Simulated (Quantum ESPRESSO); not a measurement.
# How the atoms sit in BaTe

BaTe (space group Pm3̄m, No. 221); a = 4.124 Å. This is the relaxed structure, by LDA in Quantum ESPRESSO.

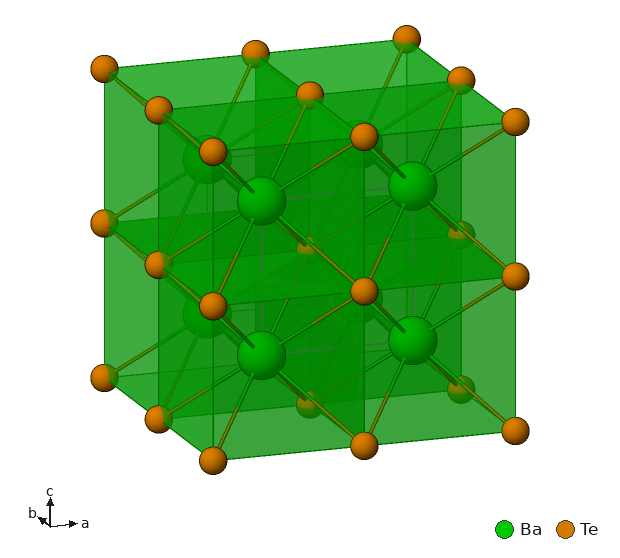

The Ba atoms sit inside the shaded polyhedra. The frame is the conventional cell. Atoms beyond the cell are drawn where they complete the neighbours of those inside.

Around each Ba lie eight Te, at the corners of a regular cube, 3.57 Å away. The BaTe₈ cubes share faces, edges and corners with one another. Each Te is bound to eight Ba. The bonds link all atoms into one three-dimensional net.

With 1 formula unit in a cell of 70.1 Å³ the density is 6.27 g/cm³. This is not the usual form of BaTe, which has the space group Fm3̄m.

Cost of the run (Quantum ESPRESSO's pw.x, cell relaxation, LDA, BaTe, 2 atoms, k-mesh 6×6×6, cutoff 40 Ry): 33 s of wall time on 4 MPI ranks of Intel Xeon Platinum 8488C (Sapphire Rapids), shared host.

[This study's Quantum ESPRESSO runs used version 7.5.]
